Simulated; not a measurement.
# KNbAl4: a trial structure relaxed, part 2 of 2

Aim: relax a trial structure of KNbAl4 and see where it ends.

DFT PBE, scalar-relativistic, plane waves, PAW. The steps go on from the part before.

### Step 4. Full relaxation

input.yaml reads:

```yaml
crystal:
  lattice:
    - [0.0, 3.85267129, 3.85267129]
    - [3.85267129, 0.0, 3.85267129]
    - [3.85267129, 3.85267129, 0.0]
  atoms:
    - { symbol: K, position: [0.75, 0.75, 0.75] }
    - { symbol: Al, position: [0.87138599, 0.37620467, 0.37620467] }
    - { symbol: Al, position: [0.37620467, 0.37620467, 0.37620467] }
    - { symbol: Al, position: [0.37620467, 0.87138599, 0.37620467] }
    - { symbol: Al, position: [0.37620467, 0.37620467, 0.87138599] }
    - { symbol: Nb, position: [0.0, 0.0, 0.0], spin: 1.14 }
basis:
  ecutwfc: 420
kpoints:
  mp_grid: { grid: [8, 8, 8] }
hamiltonian:
  xc: pbe
scf:
  occupations: { method: gaussian, width: 0.1 }
output:
  forces: true
  stress: true
  eigenvalues: true
  populations: true
  write_density: true
  write_potential: true
  elf: true
  volumetric_format: npy
magnetization:
  spin_polarized: true
relax:
  adjacent_minimum: "off"
  f_tol: 0.01
  max_steps: 80
  cell: { stress_tol: 0.05 }
```

Launch:

```
dft run input.yaml --threads 1 --pin off --max-ram 2560MiB --backend cpu --events-out ev --progress --plain --runs-dir out
```

Log:

```text
Warning: RAYON_NUM_THREADS=1 ignored (pool sized by the plan → 1); use --threads N
Engine: dft, x86_64-unknown-linux-gnu
Pseudopotentials: kind: paw
Pseudopotential: K, paw, valence charge 9, recommended cutoff 420 eV (normal), K.paw
Pseudopotential: Al, paw, valence charge 3, recommended cutoff 420 eV (normal), Al.paw
Pseudopotential: Nb, paw, valence charge 13, recommended cutoff 420 eV (normal), Nb.paw
Functional definition: PBE
  parameter kappa = 0.804
  parameter beta = 0.06672455060314922
  exchange = pbe_x(kappa = kappa, mu = beta*pi^2/3)
  correlation = pbe_c(beta = beta)
Crystal: 6 atoms, lattice volume = 114.371 Å³
Basis set: ecut = 420 eV, 2229 PW (Γ), exchange–correlation on 80×80×80 points (8 copies of the dense FFT grid, shifted against one another)
Bands: 24, of which v1, the nominal top of the filled ones, is band 17 counted from 1 (16 counted from 0)
Symmetry: 24 space group operations
Space group: F-43m (ITA 216), of the structure as read, at distance tolerance 4.9e-5 Å
Magnetic group: BNS 216.74 (UNI 1576), of the structure as read, at distance tolerance 4.9e-5 Å
k-points: 29 of 512 (time reversal used)
Non-local potential: K, projectors of the file, l = 0: 3, l = 1: 2, l = 2: 2
Non-local potential: Al, projectors of the file, l = 0: 2, l = 1: 2, l = 2: 1
Non-local potential: Nb, projectors of the file, l = 0: 3, l = 1: 2, l = 2: 2, l = 3: 1
PAW form: soft (Blöchl's): semilocal exchange-correlation on the pseudo side does not see the compensation charge
PAW one-centre angular grid: K, 110 points (default); XC on 64 Gauss nodes
PAW one-centre angular grid: Al, 110 points (default); XC on 64 Gauss nodes
PAW one-centre angular grid: Nb, 590 points (default); XC on 64 Gauss nodes
Initial density: superposition of atomic densities (chi_scale 0.1, normalization cell, long waves kept (reshape's long-wave potential 0.00 eV rms))
Starting moments: Σ|m| = 1.14 μB on 1 of 6 sites
Initial wavefunctions: pseudopotential atomic-orbital guess
Functional: x = pbe(κ = 0.804, μ = 0.2195149727645171), c = pbe(β = 0.06672455060314922)
SCF iter   1: F=—  HF=-8238.776997 eV  |F-HF|=—  |Δ(HF+E_count)|=         —  Δρ=3.57e-2 (↑3.57e-2 ↓2.62e-2)  dr2=1.06e1  dr2_m=3.10e-2  M=1.019 μB ∫|m|=1.105 μB  β_m=0.30  ethr=3.10e-3  ⟨swp⟩=6.9  Hψ=7485  notcnv=0
Mixer restart at iter 1: flushing history
preconditioner: auto → Kerker (q_TF=auto, 2.229 Å⁻¹)  [metal: Δε(μ)=0.016 eV  Ē_g=8.155 eV  σ=0.100 eV  W_gap=0.09  n_scr=14 (ndim 8)  ℏωp=17.0 eV  f_vac=0.000  D(μ)=3.43/eV (n_scr^D=26)]
spin=Collinear: Kerker preconditioning applied to the charge; magnetization (m = ρ↑ − ρ↓) channel mixes plain (no charge-response kernel on spin).
SCF iter   2: F=—  HF=-8239.036280 eV  |F-HF|=—  |Δ(HF+E_count)|=   2.59e-1  Δρ=2.18e-2 (↑2.18e-2 ↓1.72e-2)  dr2=3.99e0  dr2_m=9.72e-3  M=0.977 μB ∫|m|=1.090 μB  β_m=0.53  ethr=3.10e-3  ⟨swp⟩=2.7  Hψ=3188  notcnv=0  defer=85
SCF iter   3: F=—  HF=-8238.388899 eV  |F-HF|=—  |Δ(HF+E_count)|=   6.47e-1  Δρ=5.14e-3 (↑5.14e-3 ↓4.84e-3)  dr2=1.06e-1  dr2_m=1.14e-3  M=0.979 μB ∫|m|=1.096 μB  β_m=0.76  ethr=3.10e-3  ⟨swp⟩=3.0  Hψ=3046  notcnv=0  defer=85
SCF iter   4: F=—  HF=-8238.569013 eV  |F-HF|=—  |Δ(HF+E_count)|=         —  Δρ=2.42e-3 (↑2.42e-3 ↓1.93e-3)  dr2=1.79e-2  dr2_m=2.92e-3  M=1.139 μB ∫|m|=1.248 μB  β_m=0.76  ethr=3.11e-4  ⟨swp⟩=2.1  Hψ=3102  notcnv=0  defer=85
Mixer restart at iter 4: flushing history
SCF iter   5: F=—  HF=-8238.566680 eV  |F-HF|=—  |Δ(HF+E_count)|=   2.33e-3  Δρ=1.87e-3 (↑1.87e-3 ↓1.35e-3)  dr2=5.22e-3  dr2_m=2.27e-3  M=1.223 μB ∫|m|=1.346 μB  β_m=0.71  ethr=5.26e-5  ⟨swp⟩=1.5  Hψ=1566  notcnv=0  defer=85
SCF iter   6: F=—  HF=-8238.566744 eV  |F-HF|=—  |Δ(HF+E_count)|=   6.38e-5  Δρ=9.44e-4 (↑6.93e-4 ↓9.44e-4)  dr2=4.69e-4  dr2_m=6.49e-4  M=1.339 μB ∫|m|=1.485 μB  β_m=0.94  ethr=1.53e-5  ⟨swp⟩=2.2  Hψ=2094  notcnv=0  defer=85
SCF iter   7: F=—  HF=-8238.567619 eV  |F-HF|=—  |Δ(HF+E_count)|=   8.75e-4  Δρ=6.53e-4 (↑6.53e-4 ↓6.17e-4)  dr2=5.54e-5  dr2_m=4.07e-4  M=1.388 μB ∫|m|=1.545 μB  β_m=0.97  ethr=1.38e-6  ⟨swp⟩=2.0  Hψ=2192  notcnv=0  defer=85
SCF iter   8: F=—  HF=-8238.568462 eV  |F-HF|=—  |Δ(HF+E_count)|=   8.43e-4  Δρ=8.74e-4 (↑8.74e-4 ↓3.09e-4)  dr2=1.43e-3  dr2_m=3.43e-4  M=1.457 μB ∫|m|=1.625 μB  β_m=0.86  ethr=1.63e-7  ⟨swp⟩=2.5  Hψ=2473  notcnv=0  defer=85  recentre
SCF iter   9: F=—  HF=-8238.568284 eV  |F-HF|=—  |Δ(HF+E_count)|=   1.78e-4  Δρ=3.21e-4 (↑3.21e-4 ↓1.73e-4)  dr2=8.15e-5  dr2_m=6.17e-5  M=1.483 μB ∫|m|=1.658 μB  β_m=0.99  ethr=1.63e-7  ⟨swp⟩=2.4  Hψ=2441  notcnv=0  defer=85
SCF iter  10: F=—  HF=-8238.568341 eV  |F-HF|=—  |Δ(HF+E_count)|=   5.70e-5  Δρ=1.38e-5 (↑1.38e-5 ↓1.07e-5)  dr2=3.89e-7  dr2_m=9.13e-8  M=1.519 μB ∫|m|=1.703 μB  β_m=1.00  ethr=1.63e-7  ⟨swp⟩=2.3  Hψ=2435  notcnv=0  defer=85
SCF iter  11: F=—  HF=-8238.568341 eV  |F-HF|=—  |Δ(HF+E_count)|=   3.05e-7  Δρ=7.32e-6 (↑2.62e-6 ↓7.32e-6)  dr2=2.19e-7  dr2_m=1.58e-8  M=1.520 μB ∫|m|=1.705 μB  β_m=1.00  ethr=1.14e-9  ⟨swp⟩=2.0  Hψ=2374  notcnv=0  defer=85
SCF iter  12: F=—  HF=-8238.568341 eV  |F-HF|=—  |Δ(HF+E_count)|=   7.30e-8  Δρ=2.09e-6 (↑2.09e-6 ↓6.75e-7)  dr2=2.12e-8  dr2_m=1.03e-9  M=1.521 μB ∫|m|=1.706 μB  β_m=1.00  ethr=6.43e-10  ⟨swp⟩=2.0  Hψ=2160  notcnv=0  defer=85
SCF iter  13: F=-8238.568341 eV  HF=-8238.568341 eV  |F-HF|=2.24e-10  |Δ(HF+E_count)|=   2.50e-9  Δρ=3.18e-7 (↑3.18e-7 ↓1.13e-7)  dr2=2.89e-10  dr2_m=3.71e-11  M=1.521 μB ∫|m|=1.706 μB  ethr=6.24e-11  ⟨swp⟩=11.5  Hψ=8267  notcnv=0
SCF 1 converged in 13 iterations: F = -8238.568341 eV  dr2 = 2.89e-10
relax step   1: F+E_penalty+E_count = -8238.56834126 eV  Δ(F+E_penalty+E_count) = +0.000e0 eV  max|allowed force component| = 2.725e-1 eV/Å  Δτ_max = 0.0000 Å  P = +0.739 GPa  Ω = 114.371 Å³  (13 SCF iters, dr2 threshold 1.00e-7 eV, accepted)
[... 15 lines left out ...]
relax step   2: F+E_penalty+E_count = -8238.59379047 eV  Δ(F+E_penalty+E_count) = -2.545e-2 eV  max|allowed force component| = 3.625e-2 eV/Å  Δτ_max = 0.0288 Å  P = +0.030 GPa  Ω = 115.451 Å³  energy of the carried Pulay correction = -2.834e-4 eV  (7 SCF iters, dr2 threshold 6.00e-7 eV, accepted)
[... 12 lines left out ...]
relax step   3: F+E_penalty+E_count = -8238.59421524 eV  Δ(F+E_penalty+E_count) = -4.248e-4 eV  max|allowed force component| = 4.939e-4 eV/Å  Δτ_max = 0.0034 Å  P = -0.009 GPa  Ω = 115.506 Å³  energy of the carried Pulay correction = -2.978e-4 eV  (7 SCF iters, dr2 threshold 8.21e-8 eV, accepted)
[... 10 lines left out ...]
relax step   4: F+E_penalty+E_count = -8238.59455091 eV  Δ(F+E_penalty+E_count) = -3.357e-4 eV  max|allowed force component| = 4.945e-4 eV/Å  Δτ_max = 0.0000 Å  P = -0.005 GPa  Ω = 115.506 Å³  stress off target by 4.56e-3 GPa  SCF on the basis re-selected at this cell (its energy is not comparable with the rows above)  (6 SCF iters)
basis re-selected at this cell: Δ(F+E_penalty+E_count) = -3.357e-4 eV, ΔP = +0.005 GPa vs the last step (what re-selecting the basis moved, of the pressure what is left beyond the Pulay correction that the steps carried, after the strain that the cell walked since its last selection, with what the two solves' SCF thresholds leave and, on support functions, any second-order correction that the steps lacked; it is no measure of the basis error at this ecutwfc). This SCF's stress stands 4.56e-3 GPa from its target on what of the cell is left free (relax.cell.stress_tol is 5.00e-2 GPa) and its largest allowed force component is 4.95e-4 eV/Å (relax.f_tol is 1.00e-2 eV/Å): within both
SCF converged after 6 iterations
Magnetization: 1.5609 μB (17.7805 up, 16.2195 down)
Absolute magnetization: 1.7509 μB (∫|ρ↑−ρ↓|, with the PAW one-centre terms)
Spin contamination: 0.0561 ħ² per cell (⟨S²⟩ above its minimum at these occupations)
Per-site moments (μB) at R_I (Å): [(0.052257590805323814, 1.3227415247910286), (-0.007202996297250643, 1.1211446162389525), (-0.007202996297250677, 1.1211446162389525), (-0.007202996297250629, 1.1211446162389525), (-0.007202996297250645, 1.1211446162389525), (1.122051621280944, 1.3213952887279854)]
Free energy (F): -8238.594551 eV
Harris-Foulkes:  -8238.594551 eV  (|F-HF|=3.64e-12)
Internal energy: -8238.573524 eV  (E = F + TS)
E sigma→0 (E₀):  -8238.584038 eV
Entropy (-TS):   -0.021027 eV (-3.504 meV/atom)
Fermi energy:    8.577295 eV
--- Per-component energies (eV) ---
  E_band       = -200.213158
  E_kinetic    = 736.223603
  E_local      = -1717.612844  (includes V_loc(G=0)·N_el)
  E_nonlocal   = 176.582001
  E_hartree    = 623.408257
  E_xc         = -467.096506
  E_vxc        = -490.372447  (∫ρ·V_xc dr)
  E_paw        = -5725.612589  (= ΣΔE_a)
  E_vpaw       = -151.850040  (= ΣTr[D̂ρ^β])
  E_aug_tail   = -0.000004  (compensation charges beyond the density's cutoff)
  E_ewald      = -1864.465441
  E_smearing   = -0.021027  (= −TS)
  E_closure    = 0.000000  (closes the sum)
  Σ components = -8238.594551   (vs F -8238.594551, Δ=0.00e0)
--- Forces (eV/Å), atoms counted from 1 ---
  atom   1  K      0.00000000     0.00000000     0.00000000
  atom   2  Al     0.00049452    -0.00049452    -0.00049452
  atom   3  Al     0.00049452     0.00049452     0.00049452
  atom   4  Al    -0.00049452     0.00049452    -0.00049452
  atom   5  Al    -0.00049452    -0.00049452     0.00049452
  atom   6  Nb    -0.00000000    -0.00000000    -0.00000000
  max |Σ_I F_I| component: 4.04e-17 eV/Å
--- Stress (GPa, compression-positive) ---
       -0.004559      -0.000000      -0.000000
       -0.000000      -0.004559       0.000000
       -0.000000      -0.000000      -0.004559
  P = ⅓ Tr σ = -0.0046 GPa (-0.046 kbar)
--- Band table (eV; the first three rows and the last of 58) ---
  k-point 0 ↑: bands = ["-46.7481", "-22.8306", "-22.8306", "-22.8306", "-21.1253", "-4.8461", "-4.8461", "-4.8461", "-0.5348", "4.8307", "5.9935", "5.9935", "5.9935", "6.6241", "6.6241", "6.6241", "6.7008", "6.7008", "9.3421", "10.4430", "10.4430", "10.4430", "11.9610", "11.9610"]
  k-point 1 ↑: bands = ["-46.7481", "-22.8311", "-22.8306", "-22.8306", "-21.1246", "-4.8596", "-4.8467", "-4.8467", "-0.4081", "4.3098", "5.7414", "5.7414", "5.8067", "6.5326", "6.5326", "7.1359", "7.2124", "7.2124", "9.6128", "10.3422", "10.3422", "10.5316", "11.7560", "11.7560"]
  k-point 2 ↑: bands = ["-46.7481", "-22.8323", "-22.8307", "-22.8307", "-21.1232", "-4.8905", "-4.8482", "-4.8482", "-0.0532", "3.3880", "5.3799", "5.3799", "5.5044", "6.6747", "6.6747", "7.8450", "7.8450", "7.9833", "9.7636", "10.1462", "10.1462", "10.9192", "11.5430", "11.5430"]
  k-point 28 ↓: bands = ["-46.0890", "-22.0799", "-22.0749", "-22.0745", "-21.0822", "-4.8606", "-4.8451", "-4.8264", "1.3811", "1.7376", "4.3023", "4.4800", "7.1844", "7.3531", "7.5328", "7.8595", "8.7436", "9.5348", "9.6443", "10.7826", "10.9906", "11.4369", "12.3299", "12.5200"]
--- Relaxed structure (3 steps of the walk, 3 accepted, 1 SCFs on fresh bases) ---
  F+E_penalty+E_count = -8238.59455091 eV   max|allowed force component| = 4.945e-4 eV/Å   (the final SCF, on the basis selected at the relaxed cell)
  cell:  # Å, volume = 115.5062 Å³
    - [7.643058049343385e-34, 3.8653766751648857, 3.8653766751648857]
    - [3.8653766751648857, 3.3916070093961276e-34, 3.8653766751648857]
    - [3.8653766751648857, 3.8653766751648857, 1.61618831668407e-33]
  atoms:
    - { symbol: K, position: [0.7499999999999999, 0.7499999999999999, 0.7499999999999999] }
    - { symbol: Al, position: [0.8771002203052798, 0.37429992656490674, 0.37429992656490674] }
    - { symbol: Al, position: [0.37429992656490674, 0.37429992656490674, 0.37429992656490674] }
    - { symbol: Al, position: [0.37429992656490674, 0.8771002203052798, 0.37429992656490674] }
    - { symbol: Al, position: [0.37429992656490674, 0.37429992656490674, 0.8771002203052798] }
    - { symbol: Nb, position: [5.628313919745282e-20, 1.8761046399151216e-20, -3.752209279830162e-20] }
--- Löwdin populations: 6 sites ---
  site symbol       q [e]    m [muB]
     0      K      8.1710     0.0229
     1     Al      3.1879     0.0008
     2     Al      3.1879     0.0008
     3     Al      3.1879     0.0008
     4     Al      3.1879     0.0008
     5     Nb     12.7989     1.4901
  spilling = 0.008196 (of n_electrons = 34.000000)
```

Run time: 36 s. Hardware: 1 thread of INTEL XEON PLATINUM 8581C at 2.30GHz (Emerald Rapids), shared host; peak memory 0.52 GiB.

Step by step:

```
step  E - E(step 1) (eV/cell)  largest force component (eV/Å)  pressure (GPa)  volume (Å³)
   1                   0.0000                          0.2725            0.74       114.37
   2                  -0.0254                          0.0363            0.03       115.45
   3                  -0.0259                          0.0005           -0.01       115.51
   4                  -0.0262                          0.0005            0.00       115.51
```

Step 1 is the start. Step 4 repeats the geometry before it on a plane-wave basis chosen anew for that cell, so its energy need not be comparable with the rows above.

Lengths and angles in the start's conventional setting:

|  | before | after | change |
| --- | --- | --- | --- |
| a (Å) | 7.705 | 7.731 | +0.3 % |
| b (Å) | 7.705 | 7.731 | +0.3 % |
| c (Å) | 7.705 | 7.731 | +0.3 % |
| volume (Å³/atom) | 19.06 | 19.25 | +1.0 % |
| shortest distance (Å) | 2.698 | 2.718 | +0.7 % |
| space group (0.01 Å) | F-43m | F-43m | same |

The run keeps the 24 symmetry operations of the start, so it could not have lowered the symmetry.

Per atom:

```tsv
atom	moment in the atom's sphere (μB)	Löwdin electrons
K1	0.05	8.17
Al2	-0.01	3.19
Al3	-0.01	3.19
Al4	-0.01	3.19
Al5	-0.01	3.19
Nb6	1.12	12.80
```

The Löwdin counts miss 0.28 of the 34 electrons, which the atomic orbitals do not span, so they are no charges.

Axes a, b and c in the maps are those of this run's conventional cell (a, b, c = 7.731, 7.731, 7.731 Å).

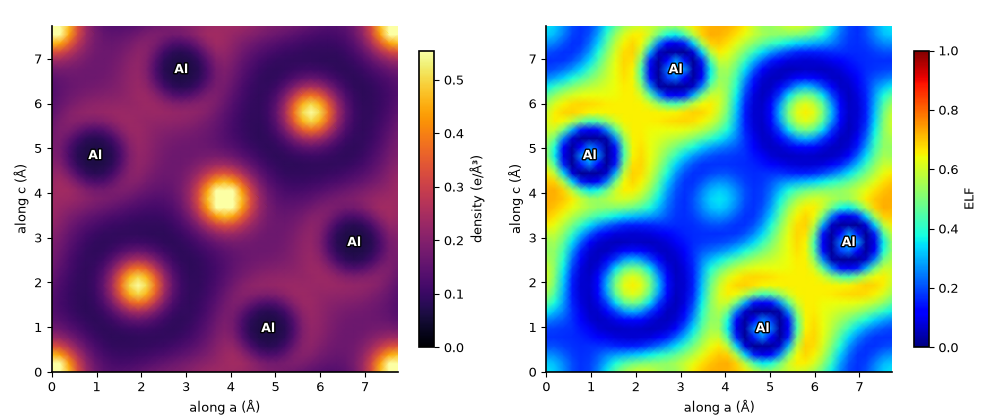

Density (left) and ELF (right) in a lattice plane of the grid's cell (edges 7.73 and 7.73 Å, at 0.126 of the third edge), which holds Al. Only atoms in the plane are labelled; the density scale stops at 0.55 e/Å³. Both are smooth fields of the valence electrons: close to the nuclei they are not physical.

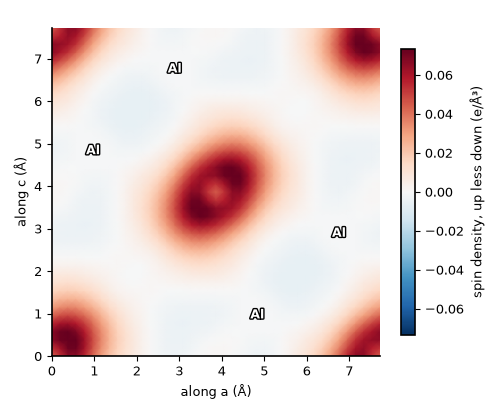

Spin density in a lattice plane of the grid's cell (edges 7.73 and 7.73 Å, at 0.126 of the third edge), which holds Al.

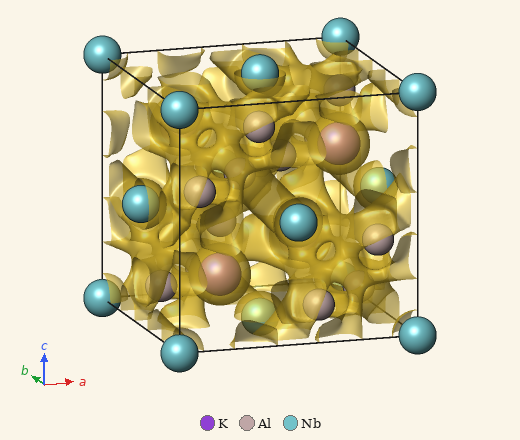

Surface of ELF = 0.63, drawn in one cell.

The highest ELF values outside the cores: 0.80 beside Al, off the lines to its neighbours, 1.2 Å from Al; 0.69 on the Al–Al line, 1.4 Å from Al.

### Step 5. Outcome

This closing draws on all 2 parts. Changes of volume or cell count from the first structure of part 1.

```
                              quantity                                                                      value
symmetry at the end (tolerance 0.05 Å)                                                space group F-43m (No. 216)
                     conventional cell  a = 7.731 Å, b = 7.731 Å, c = 7.731 Å, α = 90.00°, β = 90.00°, γ = 90.00°
                                volume                                                              19.25 Å³/atom
              energy over the elements                                                              +0.25 eV/atom
                       gap on the mesh                                                               none (metal)
                          total moment                                                               1.56 μB/cell
```

What this shows: The space group F-43m (No. 216) is kept, and the volume per atom grows by 1.0 % from the first guess. The formation energy is positive, so the separate elements lie lower. No finished test with a distortion of lower symmetry is shown, so the end may be a saddle point. Other magnetic orders were not searched.
